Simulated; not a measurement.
## Run report: Ti, single-point calculation

Ti (P6/mmm, 6 atoms in the cell), computed with DFT, PBE, plane waves, PAW, no spin polarisation.

The structure derives from a Materials Project entry.

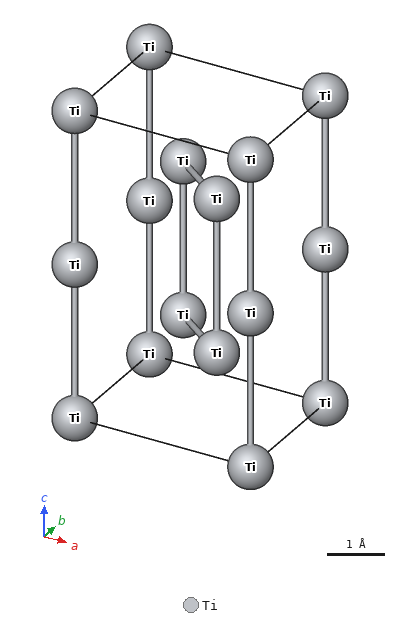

Fig. 1: The structure (ball-and-stick view of the cell of the calculation, seen slightly off an axis).

The input:
```yaml
crystal:
  lattice:
    - [2.2897681505, -3.9659947742, 0.0]
    - [-4.5795363009, 0.0, 0.0]
    - [0.0, 0.0, -5.6643452919]
  atoms:
    - { symbol: Ti, position: [1.0, 0.0, 0.5] }
    - { symbol: Ti, position: [1.0, 0.0, 0.0] }
    - { symbol: Ti, position: [0.3333333333, 0.6666666667, 0.25] }
    - { symbol: Ti, position: [0.3333333333, 0.6666666667, 0.75] }
    - { symbol: Ti, position: [0.6666666667, 0.3333333333, 0.25] }
    - { symbol: Ti, position: [0.6666666667, 0.3333333333, 0.75] }
basis:
  ecutwfc: 420
kpoints:
  mp_grid: { grid: [8, 8, 4] }
hamiltonian:
  xc: pbe
scf:
  occupations: { method: gaussian, width: 0.1 }
output:
  forces: true
  eigenvalues: true
  stress: true
```

Run on 1 thread of Arm Neoverse V2, 240 GiB of memory available, shared host.

Command:
```bash
dft run input.yaml --threads 1 --pin off --max-ram 2560MiB --backend cpu --events-out ev --progress --plain --runs-dir out
```

Output:
```
Engine: dft, aarch64-unknown-linux-gnu
Pseudopotentials: kind: paw
Pseudopotential: Ti, paw, valence charge 12, recommended cutoff 420 eV (normal), Ti.paw
Functional definition: PBE
  parameter kappa = 0.804
  parameter beta = 0.06672455060314922
  exchange = pbe_x(kappa = kappa, mu = beta*pi^2/3)
  correlation = pbe_c(beta = beta)
Crystal: 6 atoms, lattice volume = 102.878 Å³
Basis set: ecut = 420 eV, 2041 PW (Γ), exchange–correlation on 64×64×80 points (8 copies of the dense FFT grid, shifted against one another)
Bands: 44, of which v1, the nominal top of the filled ones, is band 36 counted from 1 (35 counted from 0)
Symmetry: 48 space group operations
Space group: P6/mmm (ITA 191), of the structure as read, at distance tolerance 4.7e-5 Å
k-points: 30 of 256
Non-local potential: Ti, projectors of the file, l = 0: 3, l = 1: 2, l = 2: 3, l = 3: 1
PAW form: soft (Blöchl's): semilocal exchange-correlation on the pseudo side does not see the compensation charge
PAW one-centre angular grid: Ti, 590 points (default); XC on 64 Gauss nodes
Initial density: superposition of atomic densities (neutral atoms: chi_scale 0, normalization atom), corrected by the library's trained network
Initial wavefunctions: pseudopotential atomic-orbital guess
Functional: x = pbe(κ = 0.804, μ = 0.2195149727645171), c = pbe(β = 0.06672455060314922)
SCF iter   1: F=—  HF=-14998.060291 eV  |F-HF|=—  |Δ(HF+E_count)|=         —  Δρ=1.10e-2  dr2=1.75e-1  ethr=1.77e-3  ⟨swp⟩=5.7  Hψ=5057  notcnv=0
preconditioner: auto → Kerker (q_TF=auto, 2.571 Å⁻¹)  [metal: Δε(μ)=0.020 eV  Ē_g=2.461 eV  σ=0.100 eV  W_gap=0.11  n_scr=22 (ndim 8)  ℏωp=17.9 eV  f_vac=0.000  D(μ)=6.30/eV (n_scr^D=60)]
SCF iter   2: F=—  HF=-14998.040670 eV  |F-HF|=—  |Δ(HF+E_count)|=   1.96e-2  Δρ=4.96e-3  dr2=3.31e-2  ethr=2.44e-4  ⟨swp⟩=1.8  Hψ=1625  notcnv=0  defer=8
SCF iter   3: F=—  HF=-14998.035961 eV  |F-HF|=—  |Δ(HF+E_count)|=   4.71e-3  Δρ=8.81e-4  dr2=8.55e-4  ethr=4.60e-5  ⟨swp⟩=2.0  Hψ=1569  notcnv=0  defer=8
SCF iter   4: F=—  HF=-14998.035831 eV  |F-HF|=—  |Δ(HF+E_count)|=   1.30e-4  Δρ=2.60e-4  dr2=8.77e-5  ethr=1.19e-6  ⟨swp⟩=2.0  Hψ=1665  notcnv=0  defer=8
SCF iter   5: F=—  HF=-14998.035680 eV  |F-HF|=—  |Δ(HF+E_count)|=   1.51e-4  Δρ=6.23e-5  dr2=4.48e-6  ethr=1.22e-7  ⟨swp⟩=2.2  Hψ=2176  notcnv=0  defer=25
SCF iter   6: F=—  HF=-14998.035680 eV  |F-HF|=—  |Δ(HF+E_count)|=   5.23e-7  Δρ=1.75e-5  dr2=1.95e-7  ethr=6.22e-9  ⟨swp⟩=2.0  Hψ=1619  notcnv=0  defer=26
SCF iter   7: F=-14998.035680 eV  HF=-14998.035680 eV  |F-HF|=1.27e-8  |Δ(HF+E_count)|=   4.21e-8  Δρ=3.97e-6  dr2=2.07e-8  ethr=1.39e-10  ⟨swp⟩=7.8  Hψ=4611  notcnv=0
the search or the solves at the SCF's close seem to have found levels that the self-consistency loop had missed (the run counts 1). By its estimate they hold under 1e-12 electrons; where the run keeps them, the occupations were computed again with them
SCF 1 converged in 7 iterations: F = -14998.035680 eV  dr2 = 2.07e-8
  greatest PAW one-centre occupation: 0.999 electrons in one spin orbital (limit 2), on the Ti atom at site 1 (counted from 0), in its partial waves of l = 0
SCF converged after 7 iterations
Free energy (F): -14998.035680 eV
Harris-Foulkes:  -14998.035680 eV  (|F-HF|=1.27e-8)
Internal energy: -14998.001797 eV  (E = F + TS)
E sigma→0 (E₀):  -14998.018738 eV
Entropy (-TS):   -0.033883 eV (-5.647 meV/atom)
Fermi energy:    13.478385 eV
--- Per-component energies (eV) ---
  E_band       = -932.380460
  E_kinetic    = 1635.997645
  E_local      = -4854.272000  (includes V_loc(G=0)·N_el)
  E_nonlocal   = 49.029687
  E_hartree    = 1997.750715
  E_xc         = -585.345884
  E_vxc        = -732.373525  (∫ρ·V_xc dr)
  E_paw        = -6286.094504  (= ΣΔE_a)
  E_vpaw       = -1026.259599  (= ΣTr[D̂ρ^β])
  E_aug_tail   = 0.000736  (compensation charges beyond the density's cutoff)
  E_ewald      = -6955.068191
  E_smearing   = -0.033883  (= −TS)
  E_closure    = -0.000000  (closes the sum)
  Σ components = -14998.035680   (vs F -14998.035680, Δ=0.00e0)
--- Forces (eV/Å), atoms counted from 1 ---
  atom   1  Ti     0.00000000     0.00000000     0.00000000
  atom   2  Ti    -0.00000000     0.00000000    -0.00000000
  atom   3  Ti    -0.00000000     0.00000000     0.00000000
  atom   4  Ti    -0.00000000     0.00000000     0.00000000
  atom   5  Ti     0.00000000    -0.00000000     0.00000000
  atom   6  Ti     0.00000000    -0.00000000     0.00000000
  max |Σ_I F_I| component: 9.25e-17 eV/Å
--- Stress (GPa, compression-positive) ---
       -0.005484      -0.000000       0.000000
       -0.000000      -0.005484       0.000000
        0.000000       0.000000      -0.057700
  P = ⅓ Tr σ = -0.0229 GPa (-0.229 kbar)
--- Band table (eV; the first three rows and the last of 30) ---
  k-point 0: bands = ["-43.3796", "-43.3117", "-43.1164", "-43.0735", "-42.9523", "-42.8997", "-19.7227", "-19.7068", "-19.7068", "-19.6287", "-19.6053", "-19.6053", "-19.5985", "-19.5985", "-19.5370", "-19.5370", "-19.4551", "-19.3227", "-19.1210", "-19.0385", "-19.0192", "-19.0192", "-19.0079", "-19.0079", "7.3870", "11.2590", "11.3961", "11.3961", "11.5304", "11.7335", "11.8516", "11.8516", "12.7581", "12.7581", "12.8492", "12.8492", "13.4478", "14.1498", "14.5264", "14.5264", "14.7165", "14.7165", "14.7603", "14.7603"]
  k-point 1: bands = ["-43.3698", "-43.3218", "-43.1100", "-43.0797", "-42.9446", "-42.9074", "-19.6926", "-19.6926", "-19.6680", "-19.6209", "-19.6209", "-19.5896", "-19.5896", "-19.5536", "-19.5461", "-19.5461", "-19.3953", "-19.3842", "-19.1957", "-19.1008", "-19.0168", "-19.0168", "-19.0089", "-19.0089", "7.7369", "10.0667", "11.5737", "11.5737", "11.7926", "11.9846", "11.9846", "12.3882", "12.5360", "12.5360", "12.6875", "12.6875", "13.9066", "14.4487", "14.6681", "14.6681", "14.6719", "14.6719", "14.6875", "14.6875"]
  k-point 2: bands = ["-43.3459", "-43.3459", "-43.0948", "-43.0948", "-42.9261", "-42.9261", "-19.6574", "-19.6574", "-19.6574", "-19.6574", "-19.5679", "-19.5679", "-19.5679", "-19.5679", "-19.5292", "-19.5292", "-19.3747", "-19.3747", "-19.2493", "-19.2493", "-19.0122", "-19.0122", "-19.0122", "-19.0122", "8.7056", "8.7056", "12.0315", "12.0315", "12.0315", "12.0315", "12.3144", "12.3144", "12.3220", "12.3220", "12.3220", "12.3220", "14.6407", "14.6407", "14.6407", "14.6407", "14.9854", "14.9854", "14.9854", "14.9854"]
  k-point 29: bands = ["-43.3387", "-43.3387", "-43.0269", "-43.0269", "-43.0024", "-43.0024", "-19.7375", "-19.7375", "-19.6895", "-19.6895", "-19.6736", "-19.6736", "-19.4339", "-19.4339", "-19.3149", "-19.3149", "-19.3074", "-19.3074", "-19.2828", "-19.2828", "-19.2241", "-19.2241", "-18.9667", "-18.9667", "10.7609", "10.7609", "11.0328", "11.0328", "11.4485", "11.4485", "12.3909", "12.3909", "13.1980", "13.1980", "13.2422", "13.2422", "13.4516", "13.4516", "13.5519", "13.5519", "14.3936", "14.3936", "14.5251", "14.5251"]
```

Results in brief:

```json
{"quantity": "outcome", "value": "converged"}
{"quantity": "space group (tolerance 0.01 Å)", "value": "P6/mmm (191)"}
{"quantity": "electrons treated", "value": "72"}
{"quantity": "free energy", "value": "−14998.0357 eV"}
{"quantity": "Fermi energy", "value": "13.478 eV"}
{"quantity": "gap on the k-point mesh", "value": "none (metallic)"}
{"quantity": "pressure", "value": "−0.02 GPa"}
{"quantity": "largest force (length of the vector)", "value": "under 0.001 eV/Å"}
{"quantity": "wall time", "value": "11 s"}
{"quantity": "peak memory", "value": "0.46 GiB"}
```

Remarks:

Settings chosen away from the usual ones: kpoints.mp_grid.grid set to [8, 8, 4] (from [12, 12, 6]). These settings are looser than, or depart from, a standard set-up, so the numbers are not reference values for this system.
